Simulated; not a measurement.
# Geometry relaxation of B₁₈N₁₉ (part 3 of 3)

B₁₈N₁₉ (defect cell, 37 atoms in the cell); DFT r2SCAN-D3(BJ), scalar-relativistic, plane waves, PAW, PAW set soft_1, spin-polarised; cutoff 500 eV, 2×2×1 k-mesh, Fermi–Dirac smearing of 0.02 eV, collinear spins. The structure derives from a Materials Project entry. It belongs to a series of runs on one base structure; here: start relaxed.

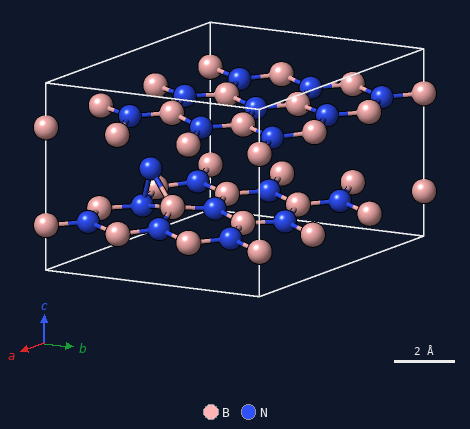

**Figure 1.** The geometry at step 12 of the log (ball-and-stick view of the cell of the calculation, seen at an oblique angle).

Trajectory as extended XYZ, continued:
```
37
Lattice="7.5057 0.0000 0.0000 -3.7528 6.5001 0.0000 0.0000 0.0000 6.8546" Properties=species:S:1:pos:R:3:forces:R:3 step=12 energy=-10176.11856
B    -0.0271   -0.0207    5.2123   -0.0148  -0.0063  -0.0083
B    -0.0173   -0.0025    1.6401   -0.0044   0.0091   0.0140
N     1.2320    0.7231    1.6234    0.0101   0.0156  -0.0134
N    -0.0279    1.4244    5.2257    0.0130   0.0007   0.0135
B    -1.2797    2.1467    5.2636    0.0027   0.0017  -0.0001
B    -1.2721    2.1810    1.6423    0.0023  -0.0218  -0.0176
N    -0.0172    2.8929    1.6101    0.0092   0.0212  -0.0057
N    -1.2788    3.5904    5.2291    0.0066   0.0001   0.0084
B    -2.5302    4.3122    5.2267    0.0133   0.0047  -0.0129
B    -2.5221    4.3263    1.6399    0.0043   0.0205   0.0085
N    -1.2722    5.0497    1.5550    0.0096  -0.0098  -0.0196
N    -2.5278    5.7584    5.2098    0.0079   0.0068   0.0080
B     2.4778   -0.0193    5.2703   -0.0070  -0.0198   0.0056
B     2.4390   -0.0338    1.5285    0.0191   0.0227   0.0173
N     3.7353    0.6959    1.4748    0.0128  -0.0378  -0.0046
N     2.4729    1.4244    5.3507   -0.0001   0.0111  -0.0119
B     1.2240    2.1466    5.2638    0.0056  -0.0050  -0.0081
B     1.2381    2.1814    1.6403   -0.0136  -0.0306  -0.0090
N     2.4662    2.9072    1.6911    0.0129  -0.0105   0.0153
N     1.2233    3.5902    5.2280   -0.0017  -0.0070  -0.0015
B    -0.0274    4.3131    5.2379   -0.0191   0.0212  -0.0027
B    -0.0163    4.3313    1.5681   -0.0275  -0.0320  -0.0046
N     1.2387    5.0493    1.5463   -0.0138  -0.0180   0.0114
N    -0.0272    5.7549    5.2891   -0.0043  -0.0307   0.0174
B     4.9734   -0.0197    5.2701    0.0008  -0.0032  -0.0072
B     5.0311   -0.0345    1.5254    0.0134   0.0569   0.0047
N     6.2388    0.7228    1.6212   -0.0174   0.0074  -0.0040
N     4.9776    1.4242    5.3506   -0.0021   0.0104   0.0097
B     3.7253    2.1453    5.3268   -0.0021   0.0129   0.0032
B     3.7360    2.1883    1.8988   -0.0118   0.0265  -0.0042
N     5.0057    2.9074    1.6960   -0.0024  -0.0147  -0.0090
N     3.7252    3.5898    5.2517   -0.0074  -0.0086  -0.0016
B     2.4742    4.3119    5.2236    0.0232   0.0147   0.0176
B     2.4884    4.3263    1.6351    0.0062   0.0145   0.0032
N     3.7359    5.0604    1.6601   -0.0045  -0.0164  -0.0033
N     2.4731    5.7584    5.2079   -0.0023  -0.0023   0.0055
N     3.7376    1.1072    2.9660   -0.0164  -0.0042  -0.0143
```

Summary:

```tsv
quantity	value
outcome	converged
electrons treated	149
free energy	−10176.1186 eV
Fermi energy	5.816 eV
net moment of the cell	1.00 μB
integrated absolute moment	1.15 μB
final volume	334.42 Å³
largest force (length of the vector) at the end	0.059 eV/Å
hardware	4 threads of Arm Neoverse V1, 24 GiB of memory available, shared host
wall time	5.4 min (CPU time 21 min)
peak memory	1.8 GiB
```

Remarks:

Notes on the run: the dispersion correction has no parameters fitted for this combination and takes those fitted for r2SCAN with other terms. The k-point mesh may be coarse for a cell of this size, so the results may not be converged.
